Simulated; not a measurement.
## TaN: single-point calculation

- system: TaN (P-6m2, 12 atoms in the cell)
- method: DFT, PBE, plane waves, PAW, no spin polarisation

The structure derives from an entry of the Crystallography Open Database. Figures and captions count atoms from 1; the log counts them from 0 in places.

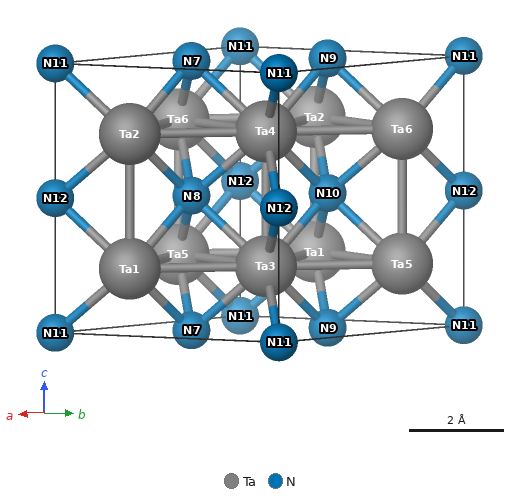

*The input geometry (ball-and-stick view of the cell of the calculation, seen at an oblique angle; atoms are numbered from 1 in the order of the input).*

Near neighbours in the crystal (not all of them lie inside the picture): Ta has 6 N at 2.24 Å and 8 Ta at 2.90 to 2.95 Å; N has 6 Ta at 2.24 Å.

### The input
```yaml
crystal:
  lattice:
    - [4.4252770195, -2.5549348784, 0.0]
    - [0.0, 5.1098697569, 0.0]
    - [0.0, 0.0, 5.7955432028]
  atoms:
    - { symbol: Ta, position: [0.0, 0.3333333333, 0.25] }
    - { symbol: Ta, position: [0.0, 0.3333333333, 0.75] }
    - { symbol: Ta, position: [0.6666666667, 0.6666666667, 0.25] }
    - { symbol: Ta, position: [0.6666666667, 0.6666666667, 0.75] }
    - { symbol: Ta, position: [0.3333333333, 0.0, 0.25] }
    - { symbol: Ta, position: [0.3333333333, 0.0, 0.75] }
    - { symbol: "N", position: [0.6666666667, 0.3333333333, 0.0] }
    - { symbol: "N", position: [0.6666666667, 0.3333333333, 0.5] }
    - { symbol: "N", position: [0.3333333333, 0.6666666667, 0.0] }
    - { symbol: "N", position: [0.3333333333, 0.6666666667, 0.5] }
    - { symbol: "N", position: [0.0, 0.0, 0.0] }
    - { symbol: "N", position: [0.0, 0.0, 0.5] }
basis:
  ecutwfc: 420
  xc_grid: 2
kpoints:
  mp_grid: { grid: [6, 6, 5], shift: [0.0, 0.0, 0.0] }
hamiltonian:
  xc: pbe
scf:
  occupations: { method: tetrahedron_uncorrected }
  lower_state_search: "off"
output:
  forces: true
  eigenvalues: true
  stress: true
```

Launched with:
```bash
dft run input.yaml --threads 4 --pin off --max-ram 10240MiB --backend cpu --events-out ev --progress --plain --runs-dir out
```

### What the program printed
```
Engine: dft, x86_64-unknown-linux-gnu
Pseudopotentials: kind: paw
Pseudopotential: Ta, paw, valence charge 13, recommended cutoff 420 eV (normal), Ta.paw
Pseudopotential: N, paw, valence charge 5, recommended cutoff 420 eV (normal), N.paw
Functional definition: PBE
  parameter kappa = 0.804
  parameter beta = 0.06672455060314922
  exchange = pbe_x(kappa = kappa, mu = beta*pi^2/3)
  correlation = pbe_c(beta = beta)
Crystal: 12 atoms, lattice volume = 131.052 Å³
Basis set: ecut = 420 eV, 2605 PW (Γ), exchange–correlation on 72×72×80 points (8 copies of the dense FFT grid, shifted against one another)
Bands: 66, of which v1, the nominal top of the filled ones, is band 54 counted from 1 (53 counted from 0)
Symmetry: 72 space group operations
Space group: P-6m2 (ITA 187), of the structure as read, at distance tolerance 5.1e-5 Å
k-points: 21 of 180 (time reversal used)
Non-local potential: Ta, projectors of the file, l = 0: 3, l = 1: 2, l = 2: 2, l = 3: 1
Non-local potential: N, projectors of the file, l = 0: 2, l = 1: 2, l = 2: 1
PAW form: soft (Blöchl's): semilocal exchange-correlation on the pseudo side does not see the compensation charge
PAW one-centre angular grid: Ta, 590 points (default); XC on 64 Gauss nodes
PAW one-centre angular grid: N, 110 points (default); XC on 64 Gauss nodes
Initial density: superposition of atomic densities (neutral atoms: chi_scale 0, normalization atom), corrected by the library's trained network
Initial wavefunctions: pseudopotential atomic-orbital guess
Functional: x = pbe(κ = 0.804, μ = 0.2195149727645171), c = pbe(β = 0.06672455060314922)
SCF iter   1: F=—  HF=-61911.161489 eV  |F-HF|=—  |Δ(HF+E_count)|=         —  Δρ=7.87e-3  dr2=3.49e-2  ethr=1.77e-3  ⟨swp⟩=6.0  Hψ=5190  notcnv=0  defer=22
preconditioner: auto → Kerker (q_TF=auto, 2.642 Å⁻¹)  [metal: no gap  n_scr=40 (ndim 8)  ℏωp=25.1 eV  f_vac=0.000]
SCF iter   2: F=—  HF=-61911.166241 eV  |F-HF|=—  |Δ(HF+E_count)|=   4.75e-3  Δρ=4.56e-3  dr2=1.21e-2  ethr=3.23e-5  ⟨swp⟩=2.2  Hψ=1875  notcnv=0  defer=107
SCF iter   3: F=—  HF=-61911.169753 eV  |F-HF|=—  |Δ(HF+E_count)|=   3.51e-3  Δρ=1.24e-3  dr2=2.14e-3  ethr=1.12e-5  ⟨swp⟩=2.0  Hψ=1853  notcnv=0  defer=107
SCF iter   4: F=—  HF=-61911.169464 eV  |F-HF|=—  |Δ(HF+E_count)|=   2.89e-4  Δρ=3.91e-4  dr2=1.34e-4  ethr=1.99e-6  ⟨swp⟩=2.6  Hψ=2079  notcnv=0  defer=107
SCF iter   5: F=—  HF=-61911.169498 eV  |F-HF|=—  |Δ(HF+E_count)|=   3.37e-5  Δρ=7.36e-5  dr2=5.83e-6  ethr=1.24e-7  ⟨swp⟩=2.7  Hψ=1949  notcnv=0  defer=107
SCF iter   6: F=—  HF=-61911.169497 eV  |F-HF|=—  |Δ(HF+E_count)|=   1.32e-6  Δρ=1.69e-5  dr2=3.65e-7  ethr=5.40e-9  ⟨swp⟩=2.6  Hψ=2075  notcnv=0  defer=107
SCF iter   7: F=-61911.169497 eV  HF=-61911.169497 eV  |F-HF|=3.62e-9  |Δ(HF+E_count)|=   5.84e-9  Δρ=2.71e-6  dr2=9.71e-9  ethr=9.26e-11  ⟨swp⟩=8.0  Hψ=5087  notcnv=0
SCF 1 converged in 7 iterations: F = -61911.169497 eV  dr2 = 9.71e-9
  greatest PAW one-centre occupation: 0.999 electrons in one spin orbital (limit 2), on the Ta atom at site 5 (counted from 0), in its partial waves of l = 0
```

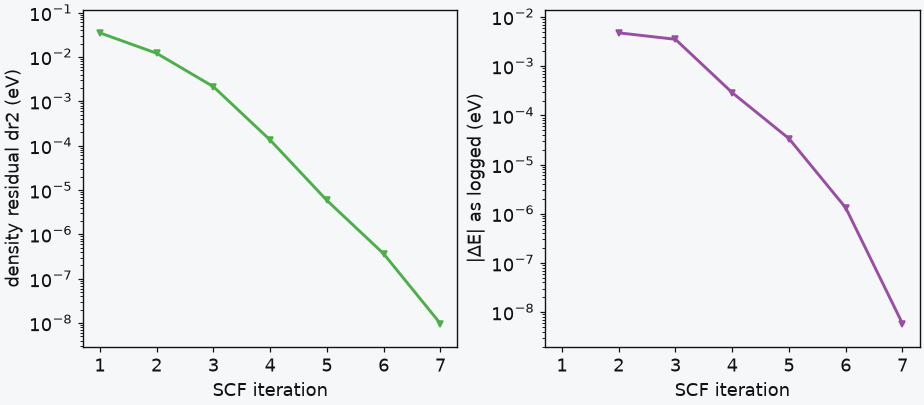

*Convergence of the self-consistent field: density residual dr2 and size of the energy change against the SCF iteration.*

The residual falls at every step.

```
SCF converged after 7 iterations
Free energy (F): -61911.169497 eV
Harris-Foulkes:  -61911.169497 eV  (|F-HF|=3.62e-9)
Internal energy: -61911.168364 eV  (E = F + TS)
E sigma→0 (E₀):  -61911.169497 eV
Entropy (-TS):   -0.001133 eV (-0.094 meV/atom)
Fermi energy:    20.064671 eV
--- Per-component energies (eV) ---
  E_band       = -342.454573
  E_kinetic    = 2992.653383
  E_local      = -3671.855954  (includes V_loc(G=0)·N_el)
  E_nonlocal   = 357.465664
  E_hartree    = 1233.897845
  E_xc         = -1678.946202
  E_vxc        = -1693.222199  (∫ρ·V_xc dr)
  E_paw        = -51144.713144  (= ΣΔE_a)
  E_vpaw       = -795.290459  (= ΣTr[D̂ρ^β])
  E_aug_tail   = 0.001261  (compensation charges beyond the density's cutoff)
  E_ewald      = -9999.671215
  E_smearing   = -0.001133  (= −TS)
  E_closure    = 0.000000  (closes the sum)
  Σ components = -61911.169497   (vs F -61911.169497, Δ=0.00e0)
--- Forces (eV/Å), atoms counted from 1 ---
  atom   1  Ta     0.00000000    -0.00000000    -0.00000000
  atom   2  Ta     0.00000000    -0.00000000     0.00000000
  atom   3  Ta     0.00000000    -0.00000000     0.00000000
  atom   4  Ta     0.00000000     0.00000000     0.00000000
  atom   5  Ta     0.00000000    -0.00000000     0.00000000
  atom   6  Ta     0.00000000    -0.00000000     0.00000000
  atom   7  N     -0.00000000     0.00000000    -0.00000000
  atom   8  N     -0.00000000     0.00000000     0.00000000
  atom   9  N     -0.00000000     0.00000000    -0.00000000
  atom  10  N     -0.00000000     0.00000000    -0.00000000
  atom  11  N     -0.00000000     0.00000000     0.00000000
  atom  12  N     -0.00000000     0.00000000    -0.00000000
  max |Σ_I F_I| component: 1.64e-17 eV/Å
--- Stress (GPa, compression-positive) ---
        0.044834       0.000000       0.000000
        0.000000       0.044834      -0.000000
        0.000000      -0.000000      -0.055445
  P = ⅓ Tr σ = 0.0114 GPa (0.114 kbar)
--- Band table (eV; the first three rows and the last of 21) ---
  k-point 0: bands = ["-48.5361", "-48.4887", "-48.4547", "-48.4547", "-48.4099", "-48.4099", "-15.7641", "-15.4825", "-15.4825", "-15.3682", "-15.3682", "-15.2726", "-15.2726", "-15.2173", "-15.2173", "-15.1533", "-15.1533", "-14.8859", "-14.7321", "-14.7321", "-14.6280", "-14.6280", "-14.5517", "-14.5517", "2.2859", "4.2871", "4.2871", "4.8192", "4.8533", "4.8533", "10.6882", "11.8487", "11.8487", "12.4663", "12.4663", "13.4401", "13.4401", "14.2767", "14.2767", "14.8425", "14.8425", "15.4414", "15.4414", "15.8019", "16.0480", "16.0480", "16.2477", "16.2477", "17.0184", "19.5645", "19.5645", "19.8686", "19.8686", "20.0684", "20.0684", "21.0112", "21.0112", "21.4958", "21.4958", "22.0520", "22.2850", "22.3902", "22.3902", "23.2456", "23.2456", "23.4563"]
  k-point 1: bands = ["-48.5315", "-48.4933", "-48.4505", "-48.4505", "-48.4142", "-48.4142", "-15.6856", "-15.4143", "-15.4143", "-15.3541", "-15.3541", "-15.2614", "-15.2614", "-15.2320", "-15.2320", "-15.1648", "-15.1648", "-14.9757", "-14.8075", "-14.8075", "-14.6208", "-14.6208", "-14.5590", "-14.5590", "2.4843", "4.3448", "4.3448", "4.4963", "4.8033", "4.8033", "11.1551", "12.0364", "12.0364", "12.7814", "12.7814", "13.5243", "13.5243", "13.9841", "13.9841", "14.6355", "14.6355", "15.0561", "15.5216", "15.5216", "15.6738", "15.6738", "16.1862", "16.1862", "17.6388", "19.5095", "19.5095", "19.6309", "19.6309", "19.9566", "19.9566", "21.7025", "21.7025", "21.7436", "21.9737", "21.9737", "22.3996", "22.3996", "22.4164", "22.7843", "22.7843", "23.5504"]
  k-point 2: bands = ["-48.5198", "-48.5051", "-48.4393", "-48.4393", "-48.4254", "-48.4254", "-15.4751", "-15.3168", "-15.3168", "-15.2702", "-15.2702", "-15.2326", "-15.2326", "-15.2318", "-15.2318", "-15.2043", "-15.1949", "-15.1949", "-15.0010", "-15.0010", "-14.6018", "-14.6018", "-14.5782", "-14.5782", "3.0281", "3.7770", "4.4925", "4.4925", "4.6679", "4.6679", "12.2970", "12.5609", "12.5609", "13.2949", "13.2949", "13.6296", "13.6296", "13.7098", "13.7809", "13.7809", "14.1925", "14.1925", "14.7311", "14.7311", "15.7344", "15.7344", "15.9954", "15.9954", "18.8504", "19.3777", "19.3777", "19.3997", "19.3997", "20.3678", "20.3678", "20.3781", "21.2203", "21.2203", "22.3229", "22.3229", "23.3008", "23.3166", "23.3166", "23.5773", "23.5773", "23.6761"]
  k-point 20: bands = ["-48.4662", "-48.4662", "-48.4662", "-48.4521", "-48.4521", "-48.4521", "-15.3379", "-15.3379", "-15.3379", "-15.3310", "-15.3310", "-15.3310", "-15.2743", "-15.2743", "-15.2743", "-15.0667", "-15.0667", "-15.0667", "-14.7660", "-14.7660", "-14.7660", "-14.7385", "-14.7385", "-14.7385", "4.1086", "4.1086", "4.1086", "4.2556", "4.2556", "4.2556", "12.5141", "12.5141", "12.5141", "12.5420", "12.5420", "12.5420", "14.4877", "14.4877", "14.4877", "14.6076", "14.6076", "14.6076", "15.2849", "15.2849", "15.2849", "15.8383", "15.8383", "15.8383", "17.9382", "17.9382", "17.9382", "18.4152", "18.4152", "18.4152", "22.4455", "22.4455", "22.4455", "22.5424", "22.5424", "22.5424", "22.7324", "22.7324", "22.7324", "22.8663", "22.8663", "22.8663"]
```

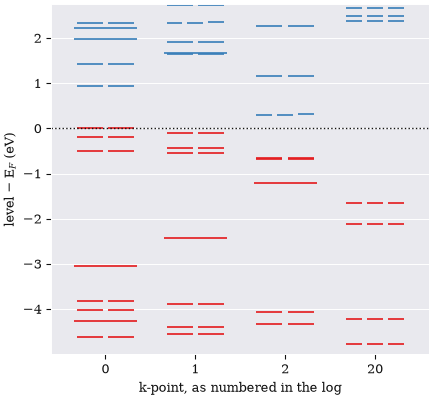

*Kohn–Sham levels near the Fermi level (dotted) at the few k-points that the log prints; levels within 0.02 eV of each other stand side by side.*

The system is metallic on the full mesh.

### Results in brief

```json
{"quantity": "outcome", "value": "converged"}
{"quantity": "space group (tolerance 0.01 Å)", "value": "P-6m2 (187)"}
{"quantity": "electrons treated", "value": "108"}
{"quantity": "free energy", "value": "−61911.1695 eV"}
{"quantity": "Fermi energy", "value": "20.065 eV"}
{"quantity": "gap on the k-point mesh", "value": "none (metallic)"}
{"quantity": "pressure", "value": "0.01 GPa"}
{"quantity": "largest force (length of the vector)", "value": "under 0.001 eV/Å"}
{"quantity": "hardware", "value": "4 threads of Intel Xeon @ 2.50GHz (Skylake/Cascade Lake), 189 GiB of memory available, shared host"}
{"quantity": "wall time", "value": "6.4 s (CPU time 22 s)"}
{"quantity": "peak memory", "value": "0.55 GiB"}
```

### Remarks

Settings chosen away from the usual ones: scf.occupations.width removed; scf.occupations.method set to tetrahedron_uncorrected (from gaussian); scf.lower_state_search set to off. Spin–orbit coupling is left out, which matters for Ta.
